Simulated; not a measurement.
## W₅B: single-point calculation

W₅B (slab, 6 atoms in the cell), computed with DFT, PBEsol, plane waves, PAW, no spin polarisation.

The structure derives from an entry of the Crystallography Open Database. Figures and captions count atoms from 1; the log counts them from 0 in places.

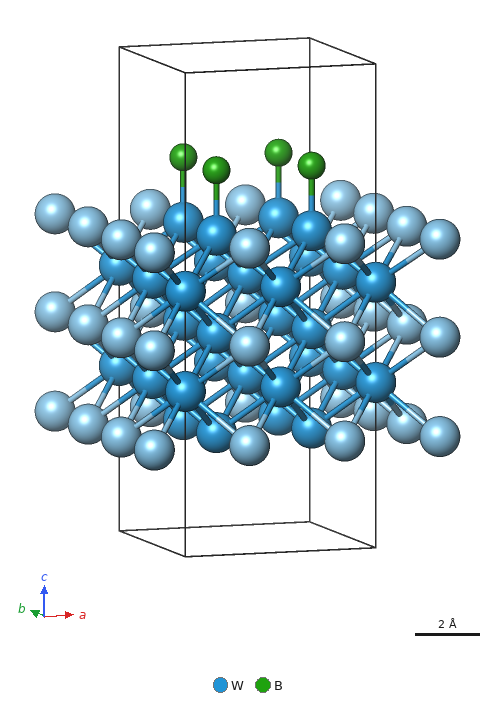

*The structure as given in the input (ball-and-stick view of the 2 × 2 repeat of the cell, with the vacuum cut short, seen slightly off an axis; neighbours outside the cell are drawn fainter). An atom can appear more than once, as a periodic image.*

Near neighbours in the periodic cell (some may lie outside the picture): W has 4 W at 2.73 Å; W has 8 W at 2.68 to 2.75 Å; W has 1 B at 2.06 Å and 4 W at 2.68 Å; B has 1 W at 2.06 Å.

Input file:
```yaml
crystal:
  lattice:
    - [3.1543602768, 0.0, 0.0]
    - [0.0, 3.1543602768, 0.0]
    - [0.0, 0.0, 25.3087205537]
  atoms:
    - { symbol: W, position: [0.5, 0.5, 0.3358526158] }
    - { symbol: W, position: [0.0, 0.0, 0.3981702717] }
    - { symbol: W, position: [0.5, 0.5, 0.4599288102] }
    - { symbol: W, position: [0.0, 0.0, 0.5232686823] }
    - { symbol: W, position: [0.5, 0.5, 0.5822702723] }
    - { symbol: B, position: [0.5, 0.5, 0.6634860607] }
basis:
  ecutwfc: 420
kpoints:
  mp_grid: { grid: [9, 9, 1] }
hamiltonian:
  xc: pbesol
scf:
  occupations: { method: methfessel_paxton, width: 0.01 }
  lower_state_search: light
output:
  forces: true
  eigenvalues: true
efield:
  axis: 3
  dipole_correction: true
  ramp_width: 0.04
```

Launched with:
```bash
dft run input.yaml --threads 2 --pin off --max-ram 5120MiB --backend cpu --events-out ev --progress --plain --runs-dir out
```

The program's output:
```
Engine: dft, x86_64-unknown-linux-gnu
Pseudopotentials: kind: paw
Pseudopotential: W, paw, valence charge 14, recommended cutoff 420 eV (normal), W.paw
Pseudopotential: B, paw, valence charge 3, recommended cutoff 420 eV (normal), B.paw
Functional definition: PBEsol
  exchange = pbesol_x
  correlation = pbesol_c
Crystal: 6 atoms, lattice volume = 251.821 Å³
Basis set: ecut = 420 eV, 4957 PW (Γ), exchange–correlation on 48×48×360 points (8 copies of the dense FFT grid, shifted against one another)
Bands: 44, of which v1, the nominal top of the filled ones, is band 37 counted from 1 (36 counted from 0)
Symmetry: 8 space group operations
Space group: P4mm (ITA 99), of the structure as read, at distance tolerance 6.3e-5 Å
k-points: 15 of 81
Non-local potential: W, projectors of the file, l = 0: 3, l = 1: 2, l = 2: 2, l = 3: 1
Non-local potential: B, projectors of the file, l = 0: 2, l = 1: 2, l = 2: 1
PAW form: soft (Blöchl's): semilocal exchange-correlation on the pseudo side does not see the compensation charge
PAW frozen core: W, regenerated for the run's functional, and the local potential with it (the file was generated under x = pbe(κ = 0.804, μ = 0.2195149727645171), c = pbe(β = 0.06672455060314922))
PAW frozen core: B, regenerated for the run's functional, and the local potential with it (the file was generated under x = pbe(κ = 0.804, μ = 0.2195149727645171), c = pbe(β = 0.06672455060314922))
PAW one-centre angular grid: W, 590 points (default); XC on 64 Gauss nodes
PAW one-centre angular grid: B, 110 points (default); XC on 64 Gauss nodes
Initial density: superposition of atomic densities (neutral atoms: chi_scale 0, normalization atom), corrected by the library's trained network
Initial wavefunctions: pseudopotential atomic-orbital guess
Functional: x = pbesol(κ = 0.804, μ = 0.12345679012345678), c = pbesol(β = 0.046)
SCF iter   1: F=—  HF=-51427.045611 eV  |F-HF|=—  |Δ(HF+E_count)|=         —  Δρ=6.13e-3  dr2=1.95e-1  ethr=1.77e-3  p=-0.046 e·Å  D=-3.33e-2 V/Å  ΔV_dip=0.84 eV  dr2_dipole=7.46e-3  V_vac-E_F(+/−)=5.34/4.50 eV  ⟨swp⟩=10.0  Hψ=3231  notcnv=0
efield: sawtooth ramp at fractional position 0.9797 (placed from the atoms, in the widest stretch of the axis that holds none; the zero of the levels goes with the place), width 0.0400; the density the first Hamiltonian is built on has a dipole p = -0.046 e·Å; the dipole correction subtracts the counter field D = -3.33e-2 V/Å, which shifts the + side's vacuum level by +0.84 eV against the − side's; the planar-averaged density in the ramp window peaks in size at 1.8e-5 e/Å³
preconditioner: auto → LDOS  [insulator: Δε(μ)=0.038 eV  Ē_g=4.378 eV  σ=0.010 eV  W_gap=0.94  n_scr=44 (ndim 8)  ℏωp=13.4 eV  f_vac=0.538  D(μ)=8.05/eV (n_scr^D=62)  ε∞_Penn≈10.4  β→1.0]
SCF iter   2: F=—  HF=-51427.083115 eV  |F-HF|=—  |Δ(HF+E_count)|=   3.75e-2  S|Δr|=    0.00e0  Δρ=8.37e-3  dr2=8.22e-1  ethr=2.68e-4  p=-0.053 e·Å  D=-3.81e-2 V/Å  ΔV_dip=0.96 eV  dr2_dipole=1.37e-2  V_vac-E_F(+/−)=5.36/4.40 eV  ⟨swp⟩=4.1  Hψ=1344  notcnv=0  defer=26  recentre
SCF iter   3: F=—  HF=-51427.023604 eV  |F-HF|=—  |Δ(HF+E_count)|=   5.95e-2  S|Δr|=    0.00e0  Δρ=2.63e-3  dr2=4.38e-2  ethr=2.68e-4  p=-0.051 e·Å  D=-3.63e-2 V/Å  ΔV_dip=0.92 eV  dr2_dipole=4.61e-3  V_vac-E_F(+/−)=5.36/4.45 eV  ⟨swp⟩=2.9  Hψ=1019  notcnv=0  defer=26
SCF iter   4: F=—  HF=-51427.021425 eV  |F-HF|=—  |Δ(HF+E_count)|=   2.18e-3  S|Δr|=    0.00e0  Δρ=1.35e-3  dr2=1.77e-2  ethr=6.00e-5  p=-0.060 e·Å  D=-4.33e-2 V/Å  ΔV_dip=1.09 eV  dr2_dipole=1.59e-3  V_vac-E_F(+/−)=5.46/4.37 eV  ⟨swp⟩=2.8  Hψ=1014  notcnv=0  defer=29
SCF iter   5: F=—  HF=-51427.020514 eV  |F-HF|=—  |Δ(HF+E_count)|=   9.11e-4  S|Δr|=    0.00e0  Δρ=8.03e-4  dr2=6.42e-3  ethr=2.43e-5  p=-0.061 e·Å  D=-4.37e-2 V/Å  ΔV_dip=1.11 eV  dr2_dipole=6.96e-4  V_vac-E_F(+/−)=5.46/4.35 eV  ⟨swp⟩=2.3  Hψ=920  notcnv=0  defer=29
SCF iter   6: F=—  HF=-51427.020409 eV  |F-HF|=—  |Δ(HF+E_count)|=   1.05e-4  S|Δr|=    0.00e0  Δρ=5.00e-4  dr2=3.62e-3  ethr=8.79e-6  p=-0.062 e·Å  D=-4.48e-2 V/Å  ΔV_dip=1.13 eV  dr2_dipole=1.14e-3  V_vac-E_F(+/−)=5.47/4.34 eV  ⟨swp⟩=2.4  Hψ=958  notcnv=0  defer=29
SCF iter   7: F=—  HF=-51427.020453 eV  |F-HF|=—  |Δ(HF+E_count)|=   4.33e-5  S|Δr|=    0.00e0  Δρ=3.48e-4  dr2=1.30e-3  ethr=4.96e-6  p=-0.063 e·Å  D=-4.52e-2 V/Å  ΔV_dip=1.14 eV  dr2_dipole=4.81e-4  V_vac-E_F(+/−)=5.48/4.33 eV  ⟨swp⟩=1.7  Hψ=690  notcnv=0  defer=29
SCF iter   8: F=—  HF=-51427.020612 eV  |F-HF|=—  |Δ(HF+E_count)|=   1.59e-4  S|Δr|=    0.00e0  Δρ=1.89e-4  dr2=4.10e-4  ethr=1.78e-6  p=-0.063 e·Å  D=-4.51e-2 V/Å  ΔV_dip=1.14 eV  dr2_dipole=8.76e-5  V_vac-E_F(+/−)=5.48/4.34 eV  ⟨swp⟩=2.0  Hψ=838  notcnv=0  defer=29
SCF iter   9: F=—  HF=-51427.020633 eV  |F-HF|=—  |Δ(HF+E_count)|=   2.10e-5  S|Δr|=    0.00e0  Δρ=6.89e-5  dr2=3.00e-5  ethr=5.61e-7  p=-0.063 e·Å  D=-4.49e-2 V/Å  ΔV_dip=1.14 eV  dr2_dipole=6.87e-6  V_vac-E_F(+/−)=5.48/4.34 eV  ⟨swp⟩=1.9  Hψ=742  notcnv=0  defer=29
SCF iter  10: F=—  HF=-51427.020718 eV  |F-HF|=—  |Δ(HF+E_count)|=   8.51e-5  S|Δr|=    0.00e0  Δρ=2.86e-5  dr2=2.37e-6  ethr=4.10e-8  p=-0.062 e·Å  D=-4.48e-2 V/Å  ΔV_dip=1.13 eV  dr2_dipole=9.91e-9  V_vac-E_F(+/−)=5.48/4.34 eV  ⟨swp⟩=1.9  Hψ=839  notcnv=0  defer=29
SCF iter  11: F=—  HF=-51427.020721 eV  |F-HF|=—  |Δ(HF+E_count)|=   3.25e-6  S|Δr|=    0.00e0  Δρ=1.08e-5  dr2=4.62e-7  ethr=3.24e-9  p=-0.062 e·Å  D=-4.47e-2 V/Å  ΔV_dip=1.13 eV  dr2_dipole=5.49e-8  V_vac-E_F(+/−)=5.48/4.34 eV  ⟨swp⟩=2.1  Hψ=881  notcnv=0  defer=29
SCF iter  12: F=—  HF=-51427.020721 eV  |F-HF|=—  |Δ(HF+E_count)|=   4.43e-7  S|Δr|=    0.00e0  Δρ=4.91e-6  dr2=1.01e-7  ethr=6.33e-10  p=-0.062 e·Å  D=-4.47e-2 V/Å  ΔV_dip=1.13 eV  dr2_dipole=7.52e-10  V_vac-E_F(+/−)=5.48/4.34 eV  ⟨swp⟩=2.2  Hψ=971  notcnv=0  defer=29
SCF iter  13: F=-51427.020722 eV  HF=-51427.020722 eV  |F-HF|=5.78e-8  |Δ(HF+E_count)|=   1.14e-7  S|Δr|=    0.00e0  Δρ=2.47e-6  dr2=8.12e-8  ethr=1.37e-10  p=-0.062 e·Å  D=-4.47e-2 V/Å  ΔV_dip=1.13 eV  dr2_dipole=2.08e-8  V_vac-E_F(+/−)=5.48/4.34 eV  ⟨swp⟩=13.1  Hψ=2761  notcnv=0
SCF 1 converged in 13 iterations: F = -51427.020722 eV  dr2 = 8.12e-8
  greatest PAW one-centre occupation: 1.000 electrons in one spin orbital (limit 2), on the W atom at site 1 (counted from 0), in its partial waves of l = 0
```

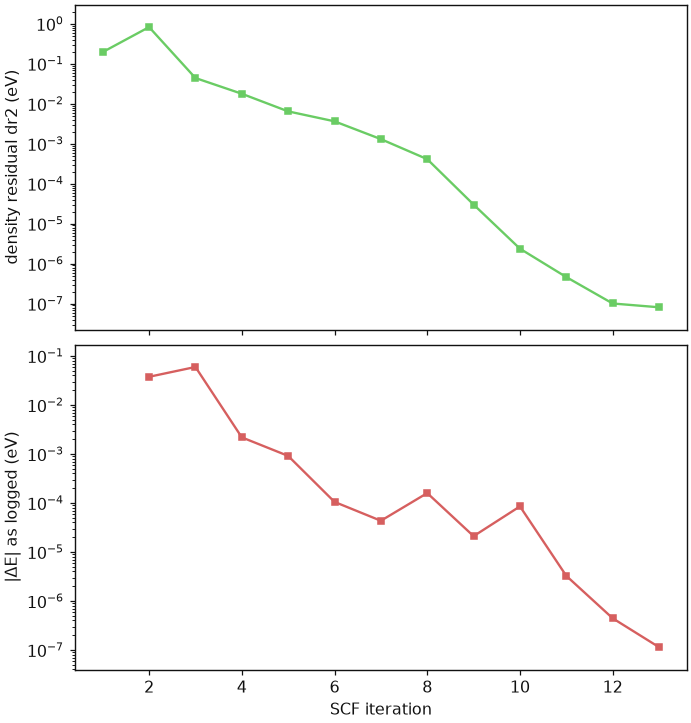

*Convergence of the self-consistent field: density residual dr2 and size of the energy change against the SCF iteration.*

The residual comes down, with one marked jump up, by a factor of about 4, at step 2.

```
SCF converged after 13 iterations
Stability not checked: this state was not tested for a lower state beside it, because cold or Methfessel-Paxton smearing, or corrected tetrahedra, fill the levels in a way that the test cannot read (fill_not_monotonic; see scf.lower_state_search)
Free energy (F): -51427.020722 eV
Harris-Foulkes:  -51427.020722 eV  (|F-HF|=5.78e-8)
Internal energy: -51427.020692 eV  (E = F + TS)
E sigma→0 (E₀):  -51427.020714 eV
Entropy (-TS):   -0.000030 eV (-0.005 meV/atom)
Fermi energy:    4.090756 eV
Dipole field:    D = -0.044860 V/Å  (p = -0.062430 e·Å, saw-weighted, corrected)
Work function:   Φ+ = 5.4774 eV   Φ− = 4.3421 eV
Levels:          The Fermi level and band energies are counted from a zero that moves with the ramp; work functions are not
--- Per-component energies (eV) ---
  E_band       = -1671.250600
  E_kinetic    = 2277.230686
  E_local      = -94781.157390  (includes V_loc(G=0)·N_el)
  E_nonlocal   = 35.666005
  E_hartree    = 46327.253864
  E_xc         = -1346.553153
  E_vxc        = -1216.296082  (∫ρ·V_xc dr)
  E_paw        = -42256.105437  (= ΣΔE_a)
  E_vpaw       = -638.599665  (= ΣTr[D̂ρ^β])
  E_aug_tail   = -0.000307  (compensation charges beyond the density's cutoff)
  E_efield     = 0.001400  (sawtooth field / dipole correction)
  E_vefield    = -2.600029  (∫n·V_field dr)
  E_ewald      = 38315.519968
  E_core_change = 1.123672  (= ΣΔE_core)
  E_smearing   = -0.000030  (= −TS)
  E_closure    = 0.000000  (closes the sum)
  Σ components = -51427.020722   (vs F -51427.020722, Δ=0.00e0)
--- Forces (eV/Å), atoms counted from 1 ---
  atom   1  W      0.00000000     0.00000000     1.55002280
  atom   2  W      0.00000000     0.00000000    -1.52525344
  atom   3  W     -0.00000000     0.00000000    -0.00437338
  atom   4  W     -0.00000000     0.00000000    -0.01081220
  atom   5  W     -0.00000000     0.00000000     0.01740835
  atom   6  B     -0.00000000     0.00000000    -0.02687802
  max |Σ_I F_I| component: 1.14e-4 eV/Å
--- Band table (eV; the first three rows and the last of 15) ---
  k-point 0: bands = ["-69.8684", "-69.7844", "-69.5883", "-69.4263", "-69.1478", "-34.3295", "-34.2692", "-34.2692", "-34.2196", "-33.9604", "-33.9604", "-33.8607", "-33.7152", "-33.7152", "-33.6107", "-33.5043", "-33.5043", "-33.2504", "-33.1416", "-33.1416", "-4.7725", "-3.1919", "-1.8713", "-1.2867", "-1.0275", "-0.3333", "-0.0270", "0.2417", "1.7868", "3.0343", "3.0343", "3.3477", "3.4752", "3.4752", "3.4988", "3.8674", "4.0709", "4.2157", "4.2157", "4.4546", "5.7247", "5.7247", "5.8501", "6.0162"]
  k-point 1: bands = ["-69.8641", "-69.7821", "-69.5907", "-69.4237", "-69.1492", "-34.3595", "-34.3496", "-34.2456", "-34.1748", "-34.0177", "-33.9484", "-33.8176", "-33.7784", "-33.7079", "-33.5587", "-33.5377", "-33.5210", "-33.2334", "-33.1581", "-33.1550", "-4.4968", "-3.0086", "-1.7607", "-1.1080", "-0.8381", "-0.2812", "0.0571", "0.4327", "1.7648", "2.7200", "2.7426", "2.8106", "3.4394", "3.5119", "3.7079", "3.7756", "3.8867", "4.1767", "4.8567", "5.0280", "5.1239", "5.3647", "6.0425", "6.7473"]
  k-point 2: bands = ["-69.8530", "-69.7760", "-69.5974", "-69.4170", "-69.1530", "-34.4769", "-34.4249", "-34.1797", "-34.1607", "-34.1029", "-33.9172", "-33.8222", "-33.8182", "-33.6868", "-33.5874", "-33.5690", "-33.5091", "-33.2104", "-33.2039", "-33.1736", "-3.7324", "-2.5405", "-1.5553", "-0.8271", "-0.3479", "-0.1956", "0.1231", "1.1916", "2.0289", "2.0701", "2.2443", "2.7028", "3.2371", "3.2803", "3.4137", "3.5241", "3.9533", "4.6740", "4.8861", "5.2590", "5.3298", "5.4696", "5.6421", "5.9929"]
  k-point 14: bands = ["-69.8216", "-69.7521", "-69.6053", "-69.3935", "-69.1525", "-34.6267", "-34.6141", "-34.2924", "-34.2396", "-34.1243", "-34.0383", "-33.9716", "-33.9422", "-33.7819", "-33.6701", "-33.5797", "-33.5535", "-33.4253", "-33.2108", "-33.2083", "-1.5848", "-1.1847", "-0.3320", "0.5703", "0.7091", "0.9810", "1.0916", "1.1361", "1.2842", "1.6923", "1.7873", "1.9610", "2.7908", "2.8999", "4.2651", "4.2901", "5.1541", "5.7689", "5.8132", "6.0204", "6.5756", "6.8293", "7.3257", "7.3809"]
```

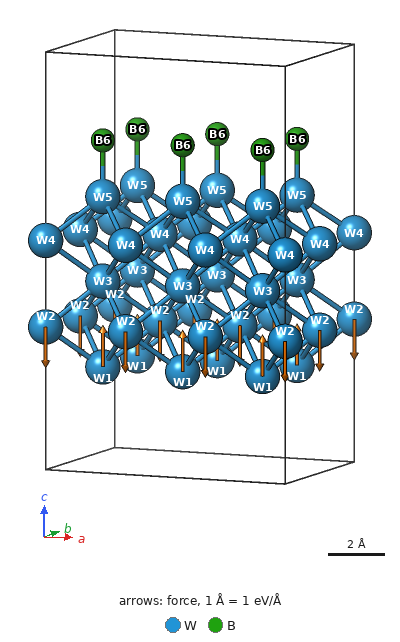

*Forces on the atoms as orange arrows (ball-and-stick view of the 3 × 2 repeat of the cell, with the vacuum cut short, seen slightly off an axis; atoms are numbered from 1 in the order of the input); the smallest are left out.*

The largest act on W1 (1.55 eV/Å); W2 (1.53 eV/Å). The geometry is not a stationary point of this energy.

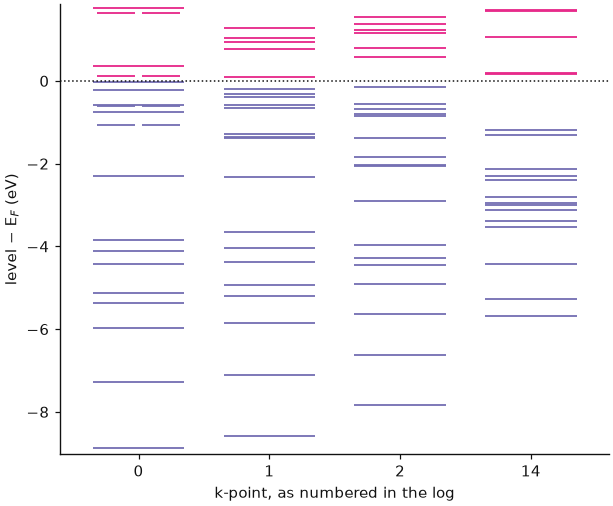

*Kohn–Sham levels near the Fermi level (dotted) at the few k-points that the log prints; levels within 0.02 eV of each other stand side by side.*

The system is metallic on the full mesh.

Results in brief:

| quantity | value |
| --- | --- |
| outcome | converged |
| electrons treated | 73 |
| free energy | −51427.0207 eV |
| Fermi energy | 4.091 eV |
| gap on the k-point mesh | none (metallic) |
| largest force (length of the vector) | 1.550 eV/Å |
| hardware | 2 threads of Intel Xeon (Granite Rapids), 32 GiB of memory available, shared host |
| wall time | 5.7 s (CPU time 11 s) |
| peak memory | 0.54 GiB |

Remarks:

Settings chosen away from the usual ones: scf.lower_state_search set to light; scf.occupations.method set to methfessel_paxton (from gaussian); scf.occupations.width set to 0.01 (from 0.1). Spin–orbit coupling is left out, which matters for W.
